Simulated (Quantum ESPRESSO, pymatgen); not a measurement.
## Al2O3 (corundum): relaxed cells against the measured structure

The experiment: a structure determination of Al2O3 (corundum) (doi:10.1107/S1600576714003379, 2014; from the Crystallography Open Database) gives coordinates of symmetry R-3c and, in the standard setting, a = 4.7582 Å, c = 12.9897 Å, at 298 K. The entry comes from a compilation or from a paper whose title names another subject. Of 10 other database entries left by a screen for date, conditions and known doubts (one for each paper, copies merged, outliers from papers on other subjects dropped), 10 agree within 0.3 % on the edges; their volumes differ by -0.2 to +0.5 %. An edge of 4.76026 Å at 300 K is reported in pmc:8703277. The database also has entries of this formula in Pna2_1 and C2/m, which weren't examined. The calculations give a static lattice, without the thermal and zero-point expansion that the measured cell holds, so a cell somewhat smaller than measured can be the better one. How near does each level of theory come, and at what cost?

Main program and level: Quantum ESPRESSO 7.5; plane-wave DFT, scalar-relativistic, without spin-orbit coupling; levels PBE, PBEsol, LDA, vdW-DF-cx, rVV10 and rev-vdW-DF2, program as each step says.

**1. Starting point**

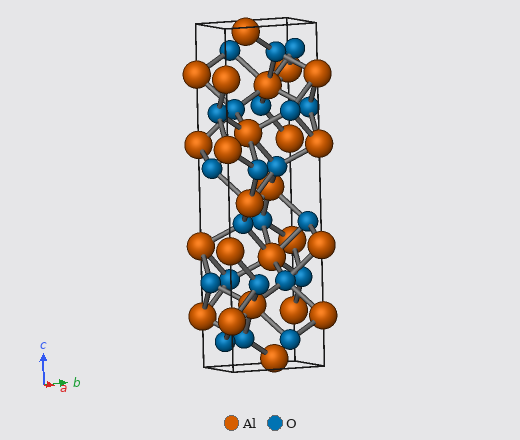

Start, viewed slightly off an axis; aluminium orange, oxygen blue. This picture shows the conventional cell, with its axes. Some periodic images of atoms are drawn too.

**2. PBE, the base run (Quantum ESPRESSO, GBRV 1.5 ultrasoft)**

The work starts with PBE at the base settings of this series. The cutoff is 544 eV.

pw.in reads:

```
&control
  calculation = 'vc-relax'
  pseudo_dir = './'
  outdir = './tmp'
  disk_io = 'none'
  tstress = .true.
  tprnfor = .true.
  forc_conv_thr = 3.89e-04
  etot_conv_thr = 1.0e-4
  nstep = 60
/
&system
  ibrav = 0
  nat = 10
  ntyp = 2
  ecutwfc = 40
  ecutrho = 240
  occupations = 'smearing'
  smearing = 'fd'
  degauss = 0.00367
/
&electrons
  conv_thr = 5.0e-08
  mixing_beta = 0.4
  electron_maxstep = 120
/
&ions
/
&cell
  press_conv_thr = 0.15
/
ATOMIC_SPECIES
  Al 26.982 al_pbe_v1.uspp.F.UPF
  O 15.999 o_pbe_v1.2.uspp.F.UPF
CELL_PARAMETERS angstrom
  2.37907600 1.37356017 4.32990000
  -2.37907600 1.37356017 4.32990000
  0.00000000 -2.74712034 4.32990000
ATOMIC_POSITIONS crystal
  Al 0.35229000 0.35229000 0.35229000
  Al 0.14771000 0.14771000 0.14771000
  Al 0.64771000 0.64771000 0.64771000
  Al 0.85229000 0.85229000 0.85229000
  O 0.55621000 0.94379000 0.25000000
  O 0.25000000 0.55621000 0.94379000
  O 0.94379000 0.25000000 0.55621000
  O 0.44379000 0.05621000 0.75000000
  O 0.75000000 0.44379000 0.05621000
  O 0.05621000 0.75000000 0.44379000
K_POINTS automatic
  7 7 7 0 0 0
```

On the command line:

```bash
$ OMP_NUM_THREADS=1 mpirun -n 8 pw.x -nk 8 -in pw.in > pw.x.log
```

The program printed:

```text
Program PWSCF v.7.5 starts

     This program is part of the open-source Quantum ESPRESSO suite
     for quantum simulation of materials; please cite
         "P. Giannozzi et al., J. Phys.:Condens. Matter 21 395502 (2009);
         "P. Giannozzi et al., J. Phys.:Condens. Matter 29 465901 (2017);
         "P. Giannozzi et al., J. Chem. Phys. 152 154105 (2020);
          URL
     in publications or presentations arising from this work. More details at

     Parallel version (MPI & OpenMP), running on       8 processor cores
     Number of MPI processes:                 8
     Threads/MPI process:                     1

     MPI processes distributed on     1 nodes
     19858 MiB available memory on the printing compute node when the environment starts

     Current dimensions of program PWSCF are:
     Max number of different atomic species (ntypx) = 10
     Max number of k-points (npk) =  40000
     Max angular momentum in pseudopotentials (lmaxx) =  4
     Message from routine setup:
     using ibrav=0 with symmetry is DISCOURAGED, use correct ibrav instead

     K-points division:     npool     =       8
     Subspace diagonalization in iterative solution of the eigenvalue problem:
     a serial algorithm will be used

     G-vector sticks info
     --------------------
     sticks:   dense  smooth     PW     G-vecs:    dense   smooth      PW
     Sum        1477     985    297                35999    19545    3307

     Using Slab Decomposition

     bravais-lattice index     =            0
     lattice parameter (alat)  =       9.6902  a.u.
     unit-cell volume          =     572.9038 (a.u.)^3
     number of atoms/cell      =           10
     number of atomic types    =            2
     number of electrons       =        48.00
     number of Kohn-Sham states=           29
     kinetic-energy cutoff     =      40.0000  Ry
     charge density cutoff     =     240.0000  Ry
     scf convergence threshold =      5.0E-08
     mixing beta               =       0.4000
     number of iterations used =            8  plain     mixing
     energy convergence thresh.=      1.0E-04
     force convergence thresh. =      3.9E-04
     press convergence thresh. =      1.5E-01
     Exchange-correlation= SLA  PW   PBE  PBE
                           (   1   4   3   4   0   0   0)
     nstep                     =           60

     celldm(1)=   9.690206  celldm(2)=   0.000000  celldm(3)=   0.000000
     celldm(4)=   0.000000  celldm(5)=   0.000000  celldm(6)=   0.000000

     crystal axes: (cart. coord. in units of alat)
               a(1) = (   0.463953   0.267864   0.844391 )
               a(2) = (  -0.463953   0.267864   0.844391 )
               a(3) = (   0.000000  -0.535727   0.844391 )

     reciprocal axes: (cart. coord. in units 2 pi/alat)
               b(1) = (  1.077695  0.622207  0.394762 )
               b(2) = ( -1.077695  0.622207  0.394762 )
               b(3) = (  0.000000 -1.244415  0.394762 )

     PseudoPot. # 1 for Al read from file:
     ./al_pbe_v1.uspp.F.UPF
     Pseudo is Ultrasoft + core correction, Zval =  3.0
     Generated by new atomic code, or converted to UPF format
     Using radial grid of  893 points,  3 beta functions with:
                l(1) =   0
                l(2) =   1
                l(3) =   2
     Q(r) pseudized with  8 coefficients,  rinner =    0.900   0.900   0.900
                                                       0.900   0.900

     PseudoPot. # 2 for O  read from file:
     ./o_pbe_v1.2.uspp.F.UPF
     Pseudo is Ultrasoft + core correction, Zval =  6.0
     Generated by new atomic code, or converted to UPF format
     Using radial grid of  737 points,  5 beta functions with:
                l(1) =   0
                l(2) =   0
                l(3) =   1
                l(4) =   1
                l(5) =   2
     Q(r) pseudized with  8 coefficients,  rinner =    0.900   0.900   0.900
                                                       0.900   0.900

     atomic species   valence    mass     pseudopotential
     Al                3.00    26.98200     Al( 1.00)
     O                 6.00    15.99900     O ( 1.00)

     12 Sym. Ops., with inversion, found ( 6 have fractional translation)

   Cartesian axes

     site n.     atom                  positions (alat units)
         1        Al     tau(   1) = (  -0.0000000   0.0000000   0.8924118  )
         2        Al     tau(   2) = (  -0.0000000   0.0000000   0.3741751  )
         3        Al     tau(   3) = (   0.0000000   0.0000000   1.6407620  )
         4        Al     tau(   4) = (  -0.0000000  -0.0000000   2.1589986  )
         5        O      tau(   5) = (  -0.1798190   0.2678635   1.4776847  )
         6        O      tau(   6) = (  -0.1420671  -0.2896596   1.4776847  )
         7        O      tau(   7) = (   0.3218861   0.0217961   1.4776847  )
         8        O      tau(   8) = (   0.1798190  -0.2678635   1.0554891  )
         9        O      tau(   9) = (   0.1420671   0.2896596   1.0554891  )
        10        O      tau(  10) = (  -0.3218861  -0.0217961   1.0554891  )

     number of k points=    44  Fermi-Dirac smearing, width (Ry)=  0.0037
     [... k-point list left out ...]

     Dense  grid:    35999 G-vectors     FFT dimensions: (  48,  48,  48)

[...]
b(1) = (  1.064694  0.614701  0.390216 )
               b(2) = ( -1.064694  0.614701  0.390216 )
               b(3) = (  0.000000 -1.229402  0.390216 )

     PseudoPot. # 1 for Al read from file:
     ./al_pbe_v1.uspp.F.UPF
     Pseudo is Ultrasoft + core correction, Zval =  3.0
     Generated by new atomic code, or converted to UPF format
     Using radial grid of  893 points,  3 beta functions with:
                l(1) =   0
                l(2) =   1
                l(3) =   2
     Q(r) pseudized with  8 coefficients,  rinner =    0.900   0.900   0.900
                                                       0.900   0.900

     PseudoPot. # 2 for O  read from file:
     ./o_pbe_v1.2.uspp.F.UPF
     Pseudo is Ultrasoft + core correction, Zval =  6.0
     Generated by new atomic code, or converted to UPF format
     Using radial grid of  737 points,  5 beta functions with:
                l(1) =   0
                l(2) =   0
                l(3) =   1
                l(4) =   1
                l(5) =   2
     Q(r) pseudized with  8 coefficients,  rinner =    0.900   0.900   0.900
                                                       0.900   0.900

     atomic species   valence    mass     pseudopotential
     Al                3.00    26.98200     Al( 1.00)
     O                 6.00    15.99900     O ( 1.00)

     12 Sym. Ops., with inversion, found ( 6 have fractional translation)

   Cartesian axes

     site n.     atom                  positions (alat units)
         1        Al     tau(   1) = (  -0.0000000   0.0000000   0.9026258  )
         2        Al     tau(   2) = (  -0.0000000   0.0000000   0.3787145  )
         3        Al     tau(   3) = (   0.0000000   0.0000000   1.6600547  )
         4        Al     tau(   4) = (   0.0000000  -0.0000000   2.1839660  )
         5        O      tau(   5) = (  -0.1820616   0.2711344   1.4948970  )
         6        O      tau(   6) = (  -0.1437785  -0.2932372   1.4948970  )
         7        O      tau(   7) = (   0.3258401   0.0221027   1.4948970  )
         8        O      tau(   8) = (   0.1820616  -0.2711344   1.0677835  )
         9        O      tau(   9) = (   0.1437785   0.2932372   1.0677835  )
        10        O      tau(  10) = (  -0.3258401  -0.0221027   1.0677835  )

     number of k points=    44  Fermi-Dirac smearing, width (Ry)=  0.0037
     [... k-point list left out ...]

     Dense  grid:    37199 G-vectors     FFT dimensions: (  50,  50,  50)

     Smooth grid:    20313 G-vectors     FFT dimensions: (  40,  40,  40)

     Estimated max dynamical RAM per process >      50.38 MB

     Estimated total dynamical RAM >     339.49 MB

     Initial potential from superposition of free atoms

     starting charge      47.9901, renormalised to      48.0000
     Starting wfcs are   40 randomized atomic wfcs

[...]
per-process dynamical memory:    42.9 Mb

     Self-consistent Calculation

[...]
total energy              =    -221.93656670 Ry
[...]
iteration #  7     ecut=    40.00 Ry     beta= 0.40
     Davidson diagonalization with overlap
     ethr =  9.10E-08,  avg # of iterations =  3.0

     total cpu time spent up to now is      181.6 secs

     total energy              =    -221.93660369 Ry
     estimated scf accuracy    <       0.00002066 Ry

     iteration #  8     ecut=    40.00 Ry     beta= 0.40
     Davidson diagonalization with overlap
     ethr =  4.30E-08,  avg # of iterations =  2.0

     total cpu time spent up to now is      185.3 secs

     total energy              =    -221.93660735 Ry
     estimated scf accuracy    <       0.00000002 Ry

     iteration #  9     ecut=    40.00 Ry     beta= 0.40
     Davidson diagonalization with overlap
     ethr =  4.66E-11,  avg # of iterations =  4.1

     total cpu time spent up to now is      190.6 secs

     total energy              =    -221.93660738 Ry
     estimated scf accuracy    <       0.00000031 Ry

     iteration # 10     ecut=    40.00 Ry     beta= 0.40
     Davidson diagonalization with overlap
     ethr =  4.66E-11,  avg # of iterations =  3.0

     total cpu time spent up to now is      195.6 secs

     total energy              =    -221.93660744 Ry
     estimated scf accuracy    <          2.0E-09 Ry

     iteration # 11     ecut=    40.00 Ry     beta= 0.40
     Davidson diagonalization with overlap
     ethr =  4.09E-12,  avg # of iterations =  2.0

     total cpu time spent up to now is      199.5 secs

     End of self-consistent calculation
     [... eigenvalues left out ...]
     the Fermi energy is    11.7348 ev

!    total energy              =    -221.93660745 Ry
     estimated scf accuracy    <          4.4E-11 Ry
     smearing contrib. (-TS)   =      -0.00000000 Ry
     internal energy E=F+TS    =    -221.93660745 Ry

     The total energy is F=E-TS. E is the sum of the following terms:
     one-electron contribution =     -40.47054462 Ry
     hartree contribution      =      55.07152766 Ry
     xc contribution           =     -62.34760704 Ry
     ewald contribution        =    -174.18998345 Ry

     convergence has been achieved in  11 iterations

     Forces acting on atoms (cartesian axes, Ry/au):

[...]
atom    6 type  2   force =     0.00001793   -0.00003105    0.00000000
     atom    7 type  2   force =     0.00001793    0.00003105   -0.00000000
     atom    8 type  2   force =     0.00003586   -0.00000000   -0.00000000
     atom    9 type  2   force =    -0.00001793    0.00003105    0.00000000
     atom   10 type  2   force =    -0.00001793   -0.00003105   -0.00000000

     Total force =     0.000179     Total SCF correction =     0.000004

     Computing stress (Cartesian axis) and pressure

          total   stress  (Ry/bohr**3)                   (kbar)     P=        0.94
   0.00000621   0.00000000   0.00000000            0.91        0.00        0.00
   0.00000000   0.00000621   0.00000000            0.00        0.91        0.00
  -0.00000000  -0.00000000   0.00000672           -0.00       -0.00        0.99

     Message from routine punch:
     Nothing written, as per user request (disk_io='none')

     [... timings left out ...]
=------------------------------------------------------------------------------=
   JOB DONE.
=------------------------------------------------------------------------------=
```

Run time: 3.4 min. Hardware: 8 MPI ranks of Arm Neoverse N1, shared host; peak memory 0.67 GiB.

The steps of the relaxation:

```tsv
step	energy less that of the first step (eV)	largest force (eV/Å)	volume (Å³)
1	0.0000	0.0423	84.90
2	-0.0787	0.0302	88.86
3	-0.0849	0.0088	88.04
4	-0.0850	0.0038	88.00
5	-0.0850	0.0019	87.99
6	-0.0869	0.0020	87.99
```

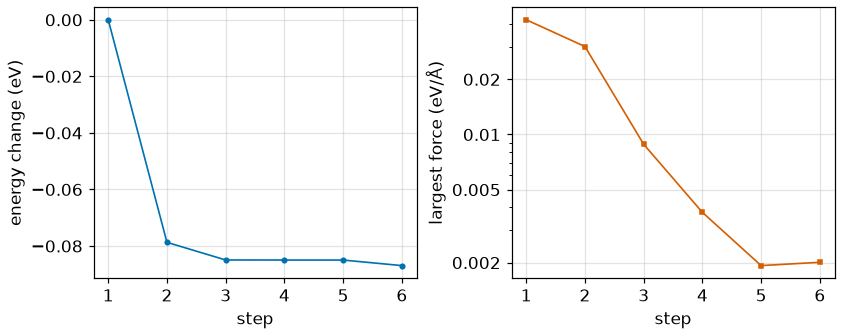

Energy and largest force along the relaxation.

```tsv
conventional cell, symmetrised	before	after	change
a (Å)	4.758	4.816	+1.2 %
b (Å)	4.758	4.816	+1.2 %
c (Å)	12.990	13.141	+1.2 %
volume (Å³/atom)	8.49	8.80	+3.7 %
```

The relaxed structure:

```
Al O
1.0
     2.40813    1.39033    4.38034
    -2.40813    1.39033    4.38034
     0.00000   -2.78067    4.38034
Al O
4 6
Direct
  0.35222 0.35222 0.35222
  0.14778 0.14778 0.14778
  0.64778 0.64778 0.64778
  0.85222 0.85222 0.85222
  0.55616 0.94384 0.25000
  0.25000 0.55616 0.94384
  0.94384 0.25000 0.55616
  0.44384 0.05616 0.75000
  0.75000 0.44384 0.05616
  0.05616 0.75000 0.44384
```

Quantum ESPRESSO ends a cell relaxation with one calculation on a basis chosen anew, whose energy isn't comparable with those of the walk. The program keeps the symmetry of the start, so no distortion to lower symmetry was tested.

Conventional cell: a = 4.8163 Å (+1.22 %), c = 13.1410 Å (+1.16 %); volume 8.799 Å³ an atom.

PBE: volume error +3.6 %.

**3. PBEsol**

PBEsol was built with lattice constants of solids in mind.

Edit pw.in of step 2 so:

```diff
@@ -32,4 +32,4 @@
 ATOMIC_SPECIES
-  Al 26.982 al_pbe_v1.uspp.F.UPF
-  O 15.999 o_pbe_v1.2.uspp.F.UPF
+  Al 26.982 al_pbesol_v1.uspp.F.UPF
+  O 15.999 o_pbesol_v1.2.uspp.F.UPF
 CELL_PARAMETERS angstrom
```

The program printed:

```text
[banner, memory and clock lines left out]
Program PWSCF v.7.5 starts

          URL

     Message from routine setup:
     using ibrav=0 with symmetry is DISCOURAGED, use correct ibrav instead

     G-vector sticks info

     bravais-lattice index     =            0
     lattice parameter (alat)  =       9.6902  a.u.
     unit-cell volume          =     572.9038 (a.u.)^3
     number of atoms/cell      =           10
[...]
SCF correction compared to forces is large: reduce conv_thr to get better values

     Computing stress (Cartesian axis) and pressure

          total   stress  (Ry/bohr**3)                   (kbar)     P=        0.27
[...]
-0.00000000   0.00000168  -0.00000000           -0.00        0.25       -0.00
   0.00000000  -0.00000000   0.00000207            0.00       -0.00        0.30

     Message from routine punch:
     Nothing written, as per user request (disk_io='none')

     [... timings left out ...]
[key lines of the parts left out:]
!    total energy              =    -221.40920184 Ry
the Fermi energy is    12.0239 ev
convergence has been achieved in  11 iterations
```

Elapsed: 2.6 min, on 8 MPI ranks; peak memory 0.66 GiB.

Conventional cell: a = 4.7798 Å (+0.45 %), c = 13.0281 Å (+0.30 %); volume 8.592 Å³ an atom.

PBEsol: volume error +1.2 %, against +3.6 % for PBE; the edges move by 0.86 % at most.

**4. LDA**

LDA binds too strongly as a rule, so it should give a small cell.

Edit pw.in of step 3 so:

```diff
@@ -32,4 +32,4 @@
 ATOMIC_SPECIES
-  Al 26.982 al_pbesol_v1.uspp.F.UPF
-  O 15.999 o_pbesol_v1.2.uspp.F.UPF
+  Al 26.982 al_lda_v1.uspp.F.UPF
+  O 15.999 o_lda_v1.2.uspp.F.UPF
 CELL_PARAMETERS angstrom
```

The program printed:

```text
[banner, memory and clock lines left out]
Program PWSCF v.7.5 starts

          URL

     Message from routine setup:
     using ibrav=0 with symmetry is DISCOURAGED, use correct ibrav instead

     G-vector sticks info

     bravais-lattice index     =            0
     lattice parameter (alat)  =       9.6902  a.u.
     unit-cell volume          =     572.9038 (a.u.)^3
     number of atoms/cell      =           10
[...]
Total force =     0.000154     Total SCF correction =     0.000008

     Computing stress (Cartesian axis) and pressure

          total   stress  (Ry/bohr**3)                   (kbar)     P=       -0.21
[...]
-0.00000000  -0.00000175  -0.00000000           -0.00       -0.26       -0.00
  -0.00000000  -0.00000000  -0.00000082           -0.00       -0.00       -0.12

     Message from routine punch:
     Nothing written, as per user request (disk_io='none')

     [... timings left out ...]
[key lines of the parts left out:]
!    total energy              =    -221.75225871 Ry
the Fermi energy is    12.2319 ev
convergence has been achieved in  11 iterations
```

It took 2.2 min on 8 MPI ranks; peak memory 0.63 GiB; 15 min of CPU time.

Conventional cell: a = 4.7403 Å (-0.38 %), c = 12.9165 Å (-0.56 %); volume 8.379 Å³ an atom.

LDA: volume error -1.3 %, against +3.6 % for PBE; the edges move by 1.71 % at most.

**5. vdW-DF-cx**

vdW-DF-cx is a nonlocal functional that holds dispersion in the density itself; it runs on the PBE potentials.

Edit pw.in of step 4 so:

```diff
@@ -20,2 +20,3 @@
   degauss = 0.00367
+  input_dft = 'vdw-df-cx'
 /
@@ -32,4 +33,4 @@
 ATOMIC_SPECIES
-  Al 26.982 al_lda_v1.uspp.F.UPF
-  O 15.999 o_lda_v1.2.uspp.F.UPF
+  Al 26.982 al_pbe_v1.uspp.F.UPF
+  O 15.999 o_pbe_v1.2.uspp.F.UPF
 CELL_PARAMETERS angstrom
```

The program printed:

```text
[banner, memory and clock lines left out]
Program PWSCF v.7.5 starts

          URL

     IMPORTANT: XC functional enforced from input :
     Exchange-correlation= VDW-DF-CX
                           (   1   4  27   0   1   0   0)
     Any further DFT definition will be discarded
     Please, verify this is what you really want

     Message from routine setup:
     using ibrav=0 with symmetry is DISCOURAGED, use correct ibrav instead

[...]
Message from routine punch:
     Nothing written, as per user request (disk_io='none')

     [... timings left out ...]
Note: The following floating-point exceptions are signalling: IEEE_UNDERFLOW_FLAG
Note: The following floating-point exceptions are signalling: IEEE_UNDERFLOW_FLAG
Note: The following floating-point exceptions are signalling: IEEE_UNDERFLOW_FLAG
[...]
Note: The following floating-point exceptions are signalling: IEEE_UNDERFLOW_FLAG
Note: The following floating-point exceptions are signalling: IEEE_UNDERFLOW_FLAG
[key lines of the parts left out:]
!    total energy              =    -221.87501300 Ry
the Fermi energy is    11.9788 ev
convergence has been achieved in  11 iterations
```

Run time: 2.6 min. Hardware: 8 MPI ranks; peak memory 1.3 GiB.

Conventional cell: a = 4.7909 Å (+0.69 %), c = 13.0544 Å (+0.50 %); volume 8.650 Å³ an atom.

vdW-DF-cx: volume error +1.9 %, against +3.6 % for PBE; the edges move by 0.66 % at most.

[end of part 1 of 2]

[Logs are printed without paths, hosts, clocks, repeated set-up lines and the standing remarks that a program may print on its own settings, such as how far it seeks lower states.]

[Hosts, paths, dates, database ids (printed as entryN), source tags and the programs' standing remarks are cut or masked in the printed files.]

[Quantum ESPRESSO's closing line is left out.]
